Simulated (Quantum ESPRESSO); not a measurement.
# Angle-resolved view of bilayer GeS

Wanted: the bands by layer, the work function or ionisation potential, and valence spectra of bilayer GeS.

Main program and level: Quantum ESPRESSO 7.5; DFT, PBEsol, plane waves, ultrasoft GBRV pseudopotentials, scalar-relativistic, in the first sound run; inputs show where later runs differ.

**1. The structure**

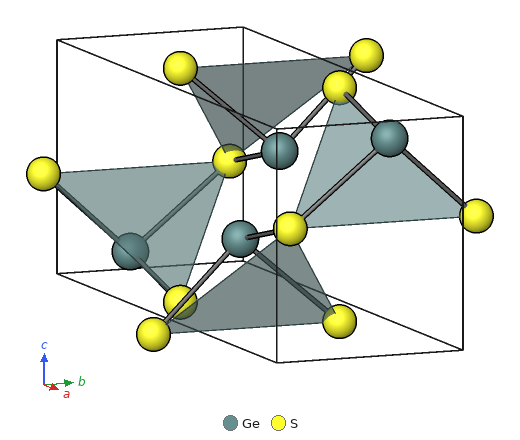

The starting structure, seen slightly off an axis (germanium teal, sulfur yellow). Some periodic images of atoms are drawn too.

**2. The crystal that the slab is cut from: self-consistent run**

The crystal itself, as given and without relaxation, is the reference for what the surface changes.

scf.in

```
&control
  calculation = 'scf'
  prefix = 'pes'
  outdir = './tmp'
  pseudo_dir = './pp'
  tprnfor = .true.
  tstress = .true.
/
&system
  ibrav = 0
  nat = 8
  ntyp = 2
  ecutwfc = 40.0
  ecutrho = 200.0
  occupations = 'smearing'
  nbnd = 52
  smearing = 'fd'
  degauss = 0.00147
/
&electrons
  conv_thr = 4.8e-08
  mixing_beta = 0.5
  electron_maxstep = 120
/
ATOMIC_SPECIES
Ge 72.6300 ge_pbesol_v1.4.uspp.F.UPF
S 32.0600 s_pbesol_v1.4.uspp.F.UPF
CELL_PARAMETERS angstrom
 10.481000000 0.000000000 0.000000000
 0.000000000 3.646000000 0.000000000
 0.000000000 0.000000000 4.299000000
ATOMIC_POSITIONS crystal
Ge 0.877900000 0.750000000 0.872300000
Ge 0.622100000 0.250000000 0.372300000
Ge 0.377900000 0.750000000 0.627700000
Ge 0.122100000 0.250000000 0.127700000
S 0.150500000 0.750000000 0.497700000
S 0.349500000 0.250000000 0.997700000
S 0.650500000 0.750000000 0.002300000
S 0.849500000 0.250000000 0.502300000
K_POINTS automatic
4 8 6 0 0 0
```

Run with:

```
> OMP_NUM_THREADS=1 mpirun -n 4 pw.x -nk 4 -in scf.in > scf.out
```

The program printed:

```text
Program PWSCF v.7.5 starts

     This program is part of the open-source Quantum ESPRESSO suite
     for quantum simulation of materials; please cite
         "P. Giannozzi et al., J. Phys.:Condens. Matter 21 395502 (2009);
         "P. Giannozzi et al., J. Phys.:Condens. Matter 29 465901 (2017);
         "P. Giannozzi et al., J. Chem. Phys. 152 154105 (2020);
          URL
     in publications or presentations arising from this work. More details at

     Parallel version (MPI & OpenMP), running on       4 processor cores
     Number of MPI processes:                 4
     Threads/MPI process:                     1

     MPI processes distributed on     1 nodes
     166181 MiB available memory on the printing compute node when the environment starts

     Current dimensions of program PWSCF are:
     Max number of different atomic species (ntypx) = 10
     Max number of k-points (npk) =  40000
     Max angular momentum in pseudopotentials (lmaxx) =  4
     Message from routine setup:
     using ibrav=0 with symmetry is DISCOURAGED, use correct ibrav instead

     K-points division:     npool     =       4
     Subspace diagonalization in iterative solution of the eigenvalue problem:
     a serial algorithm will be used

     G-vector sticks info
     --------------------
     sticks:   dense  smooth     PW     G-vecs:    dense   smooth      PW
     Sum        2187    1725    525                52951    37905    6269

     Using Slab Decomposition

     bravais-lattice index     =            0
     lattice parameter (alat)  =      19.8062  a.u.
     unit-cell volume          =    1108.6218 (a.u.)^3
     number of atoms/cell      =            8
     number of atomic types    =            2
     number of electrons       =        80.00
     number of Kohn-Sham states=           52
     kinetic-energy cutoff     =      40.0000  Ry
     charge density cutoff     =     200.0000  Ry
     scf convergence threshold =      4.8E-08
     mixing beta               =       0.5000
     number of iterations used =            8  plain     mixing
     Exchange-correlation= SLA  PW   PSX  PSC
                           (   1   4  10   8   0   0   0)

     celldm(1)=  19.806220  celldm(2)=   0.000000  celldm(3)=   0.000000
     celldm(4)=   0.000000  celldm(5)=   0.000000  celldm(6)=   0.000000

     crystal axes: (cart. coord. in units of alat)
               a(1) = (   1.000000   0.000000   0.000000 )
               a(2) = (   0.000000   0.347868   0.000000 )
               a(3) = (   0.000000   0.000000   0.410171 )

     reciprocal axes: (cart. coord. in units 2 pi/alat)
               b(1) = (  1.000000  0.000000  0.000000 )
               b(2) = (  0.000000  2.874657  0.000000 )
               b(3) = (  0.000000  0.000000  2.438009 )

     PseudoPot. # 1 for Ge read from file:
     ./pp/ge_pbesol_v1.4.uspp.F.UPF
     Pseudo is Ultrasoft + core correction, Zval = 14.0
     Generated by new atomic code, or converted to UPF format
     Using radial grid of  873 points,  6 beta functions with:
                l(1) =   0
                l(2) =   0
                l(3) =   1
                l(4) =   1
                l(5) =   2
                l(6) =   2
     Q(r) pseudized with  8 coefficients,  rinner =    1.400   1.400   1.400
                                                       1.400   1.400

     PseudoPot. # 2 for S  read from file:
     ./pp/s_pbesol_v1.4.uspp.F.UPF
     Pseudo is Ultrasoft + core correction, Zval =  6.0
     Generated by new atomic code, or converted to UPF format
     Using radial grid of  907 points,  6 beta functions with:
                l(1) =   0
                l(2) =   0
                l(3) =   1
                l(4) =   1
                l(5) =   2
                l(6) =   2
     Q(r) pseudized with  8 coefficients,  rinner =    1.300   1.300   1.300
                                                       1.300   1.300

     atomic species   valence    mass     pseudopotential
     Ge               14.00    72.63000     Ge( 1.00)
     S                 6.00    32.06000     S ( 1.00)

      8 Sym. Ops., with inversion, found ( 6 have fractional translation)

   Cartesian axes

     site n.     atom                  positions (alat units)
         1        Ge     tau(   1) = (   0.8779000   0.2609007   0.3577920  )
         2        Ge     tau(   2) = (   0.6221000   0.0869669   0.1527066  )
         3        Ge     tau(   3) = (   0.3779000   0.2609007   0.2574642  )
         4        Ge     tau(   4) = (   0.1221000   0.0869669   0.0523788  )
         5        S      tau(   5) = (   0.1505000   0.2609007   0.2041420  )
         6        S      tau(   6) = (   0.3495000   0.0869669   0.4092274  )
         7        S      tau(   7) = (   0.6505000   0.2609007   0.0009434  )
         8        S      tau(   8) = (   0.8495000   0.0869669   0.2060288  )

     number of k points=    60  Fermi-Dirac smearing, width (Ry)=  0.0015
                       cart. coord. in units 2pi/alat
        k(    1) = (   0.0000000   0.0000000   0.0000000), wk =   0.0104167
        k(    2) = (   0.0000000   0.0000000   0.4063348), wk =   0.0208333
        k(    3) = (   0.0000000   0.0000000   0.8126696), wk =   0.0208333
        k(    4) = (   0.0000000   0.0000000  -1.2190044), wk =   0.0104167
        k(    5) = (   0.0000000   0.3593321   0.0000000), wk =   0.0208333
        k(    6) = (   0.0000000   0.3593321   0.4063348), wk =   0.0416667
        k(    7) = (   0.0000000   0.3593321   0.8126696), wk =   0.0416667
        k(    8) = (   0.0000000   0.3593321  -1.2190044), wk =   0.0208333
        k(    9) = (   0.0000000   0.7186643   0.0000000), wk =   0.0208333
        k(   10) = (   0.0000000   0.7186643   0.4063348), wk =   0.0416667
        k(   11) = (   0.0000000   0.7186643   0.8126696), wk =   0.0416667
        k(   12) = (   0.0000000   0.7186643  -1.2190044), wk =   0.0208333
        k(   13) = (   0.0000000   1.0779964   0.0000000), wk =   0.0208333
        k(   14) = (   0.0000000   1.0779964   0.4063348), wk =   0.0416667
        k(   15) = (   0.0000000   1.0779964   0.8126696), wk =   0.0416667
        k(   16) = (   0.0000000   1.0779964  -1.2190044), wk =   0.0208333
[...]
k(   53) = (  -0.5000000   1.0779964   0.0000000), wk =   0.0208333
        k(   54) = (  -0.5000000   1.0779964   0.4063348), wk =   0.0416667
        k(   55) = (  -0.5000000   1.0779964   0.8126696), wk =   0.0416667
        k(   56) = (  -0.5000000   1.0779964  -1.2190044), wk =   0.0208333
        k(   57) = (  -0.5000000  -1.4373286   0.0000000), wk =   0.0104167
[...]
k = 0.0000 0.7187 0.0000 (  4730 PWs)   bands (ev):

[...]
11.9683  12.6612  12.6907  13.3014

          k = 0.0000 0.7187 0.4063 (  4744 PWs)   bands (ev):

[...]
12.2820  12.3486  12.9176  13.5908

          k = 0.0000 0.7187 0.8127 (  4737 PWs)   bands (ev):

[...]
12.5203  12.6821  13.2790  13.5344

          k = 0.0000 0.7187-1.2190 (  4736 PWs)   bands (ev):

[...]
12.7196  12.7196  13.0522  13.0522

          k = 0.0000 1.0780 0.0000 (  4740 PWs)   bands (ev):

[...]
11.4818  11.7990  11.9612  13.0110

          k = 0.0000 1.0780 0.4063 (  4729 PWs)   bands (ev):

[...]
11.7446  11.9646  12.7780  12.8943

          k = 0.0000 1.0780 0.8127 (  4739 PWs)   bands (ev):

[...]
12.6727  12.9065  13.1644  13.9316

          k = 0.0000 1.0780-1.2190 (  4742 PWs)   bands (ev):

[...]
13.0394  13.0394  14.1244  14.1244

          k = 0.0000-1.4373 0.0000 (  4746 PWs)   bands (ev):

[...]
k = 0.0000-1.4373 0.4063 (  4736 PWs)   bands (ev):

[...]
k = 0.0000-1.4373 0.8127 (  4758 PWs)   bands (ev):

[...]
k = 0.0000-1.4373-1.2190 (  4764 PWs)   bands (ev):

[...]
k = 0.2500 0.0000 0.0000 (  4722 PWs)   bands (ev):

[...]
k = 0.2500 0.0000 0.4063 (  4704 PWs)   bands (ev):

[...]
k = 0.2500 0.0000 0.8127 (  4718 PWs)   bands (ev):

[...]
k = 0.2500 0.0000-1.2190 (  4740 PWs)   bands (ev):

[...]
k = 0.2500 0.3593 0.0000 (  4734 PWs)   bands (ev):

[...]
k = 0.2500 0.3593 0.4063 (  4718 PWs)   bands (ev):

[...]
k = 0.2500 0.3593 0.8127 (  4731 PWs)   bands (ev):

[...]
k = 0.2500 0.3593-1.2190 (  4728 PWs)   bands (ev):

[...]
k = 0.2500 0.7187 0.0000 (  4737 PWs)   bands (ev):

[...]
k = 0.2500 0.7187 0.4063 (  4735 PWs)   bands (ev):

[...]
k = 0.2500 0.7187 0.8127 (  4743 PWs)   bands (ev):

[...]
k = 0.2500 0.7187-1.2190 (  4746 PWs)   bands (ev):

[...]
k = 0.2500 1.0780 0.0000 (  4740 PWs)   bands (ev):

[...]
k = 0.2500 1.0780 0.4063 (  4739 PWs)   bands (ev):

[...]
k = 0.2500 1.0780 0.8127 (  4750 PWs)   bands (ev):

[...]
k = 0.2500 1.0780-1.2190 (  4748 PWs)   bands (ev):

[...]
k = 0.2500-1.4373 0.0000 (  4724 PWs)   bands (ev):

[...]
k = 0.2500-1.4373 0.4063 (  4752 PWs)   bands (ev):

[...]
k = 0.2500-1.4373 0.8127 (  4752 PWs)   bands (ev):

[...]
k = 0.2500-1.4373-1.2190 (  4760 PWs)   bands (ev):

[...]
k =-0.5000 0.0000 0.0000 (  4744 PWs)   bands (ev):

[...]
k =-0.5000 0.0000 0.4063 (  4712 PWs)   bands (ev):

[...]
k =-0.5000 0.0000 0.8127 (  4730 PWs)   bands (ev):

[...]
k =-0.5000 0.0000-1.2190 (  4724 PWs)   bands (ev):

[...]
k =-0.5000 0.3593 0.0000 (  4726 PWs)   bands (ev):

[...]
k =-0.5000 0.3593 0.4063 (  4724 PWs)   bands (ev):

[...]
k =-0.5000 0.3593 0.8127 (  4732 PWs)   bands (ev):

[...]
k =-0.5000 0.3593-1.2190 (  4740 PWs)   bands (ev):

[...]
k =-0.5000 0.7187 0.0000 (  4752 PWs)   bands (ev):

[...]
k =-0.5000 0.7187 0.4063 (  4740 PWs)   bands (ev):

[...]
k =-0.5000 0.7187 0.8127 (  4752 PWs)   bands (ev):

[...]
k =-0.5000 0.7187-1.2190 (  4752 PWs)   bands (ev):

[...]
k =-0.5000 1.0780 0.0000 (  4738 PWs)   bands (ev):

[...]
11.2170  11.2170  11.9703  11.9703

          k =-0.5000 1.0780 0.4063 (  4736 PWs)   bands (ev):

[...]
11.7325  11.7325  12.4650  12.4650

          k =-0.5000 1.0780 0.8127 (  4742 PWs)   bands (ev):

[...]
12.6693  12.6693  13.9705  13.9705

          k =-0.5000 1.0780-1.2190 (  4756 PWs)   bands (ev):

[...]
13.9777  13.9777  14.1053  14.1054

          k =-0.5000-1.4373 0.0000 (  4708 PWs)   bands (ev):

[...]
11.5487  11.5487  11.5487  11.5487

          k =-0.5000-1.4373 0.4063 (  4732 PWs)   bands (ev):

[...]
11.6546  11.6546  11.6546  11.6546

          k =-0.5000-1.4373 0.8127 (  4748 PWs)   bands (ev):

[...]
3.7420   3.7420   3.7420   3.7420   5.9043   5.9043   5.9043   5.9043
    10.3022  10.3022  10.3022  10.3022  11.3500  11.3500  11.3500  11.3500
    13.3904  13.3904  13.3904  13.3904

          k =-0.5000-1.4373-1.2190 (  4784 PWs)   bands (ev):

   -16.9734 -16.9734 -16.9734 -16.9734 -16.9565 -16.9565 -16.9565 -16.9565
   -16.9371 -16.9371 -16.9371 -16.9371 -16.9271 -16.9271 -16.9271 -16.9271
   -16.9069 -16.9069 -16.9069 -16.9069  -5.1641  -5.1641  -5.1641  -5.1641
    -0.6545  -0.6545  -0.6545  -0.6545   2.6004   2.6004   2.6004   2.6004
     3.2036   3.2036   3.2036   3.2036   5.9636   5.9636   5.9636   5.9636
    10.1674  10.1674  10.1674  10.1674  12.2357  12.2357  12.2357  12.2357
    14.4594  14.4594  14.4594  14.4594

     the Fermi energy is     7.8791 ev

!    total energy              =    -948.98061136 Ry
     estimated scf accuracy    <       0.00000001 Ry
     smearing contrib. (-TS)   =      -0.00000000 Ry
     internal energy E=F+TS    =    -948.98061136 Ry

     The total energy is F=E-TS. E is the sum of the following terms:
     one-electron contribution =    -549.28024089 Ry
     hartree contribution      =     338.05058898 Ry
     xc contribution           =    -263.67907798 Ry
     ewald contribution        =    -474.07188147 Ry

     convergence has been achieved in   8 iterations

     Forces acting on atoms (cartesian axes, Ry/au):

     atom    1 type  1   force =     0.00169245   -0.00000000    0.00289323
     atom    2 type  1   force =    -0.00169245    0.00000000    0.00289323
     atom    3 type  1   force =     0.00169245    0.00000000   -0.00289323
     atom    4 type  1   force =    -0.00169245   -0.00000000   -0.00289323
     atom    5 type  2   force =    -0.00073376    0.00000000    0.00304197
     atom    6 type  2   force =     0.00073376    0.00000000    0.00304197
     atom    7 type  2   force =    -0.00073376    0.00000000   -0.00304197
     atom    8 type  2   force =     0.00073376    0.00000000   -0.00304197

     Total force =     0.009171     Total SCF correction =     0.000218

     Computing stress (Cartesian axis) and pressure

          total   stress  (Ry/bohr**3)                   (kbar)     P=      -10.13
  -0.00008105   0.00000000   0.00000000          -11.92        0.00        0.00
   0.00000000  -0.00006008   0.00000000            0.00       -8.84        0.00
   0.00000000   0.00000000  -0.00006539            0.00        0.00       -9.62

     XML data file, charge density, pseudopotentials, collected wavefunctions

     Called by init_run:

     Called by electrons:

     Called by c_bands:

     Called by *egterg:

     Called by h_psi:
                                        0.00s GPU  (     576 calls)

     General routines

     Parallel routines

=------------------------------------------------------------------------------=
   JOB DONE.
=------------------------------------------------------------------------------=
```

The job ended after 65 s (4 MPI ranks of Intel Xeon Platinum 8488C (Sapphire Rapids), shared host).

Numbers from this step:

- free energy: -12911.5390 eV
- Fermi energy: 7.879 eV
- pressure: -1.013 GPa
- gap on the k-mesh: 1.053 eV

At this level the gap is 1.05 eV on the k-mesh of the self-consistent run, which can miss the band edges.

(Part 1 of 9 ends here.)

[Logs are printed without paths, hosts, clocks, repeated set-up lines and the standing remarks that a program may print on its own settings, such as how far it seeks lower states.]

[Hosts, paths, dates, database ids (printed as entryN), source tags and the programs' standing remarks are cut or masked in the printed files.]

[Maps of the electrostatic potential energy from the unnamed code leave out the sawtooth potential of an applied field or a dipole correction, so their vacuum need not be flat; work functions include it.]
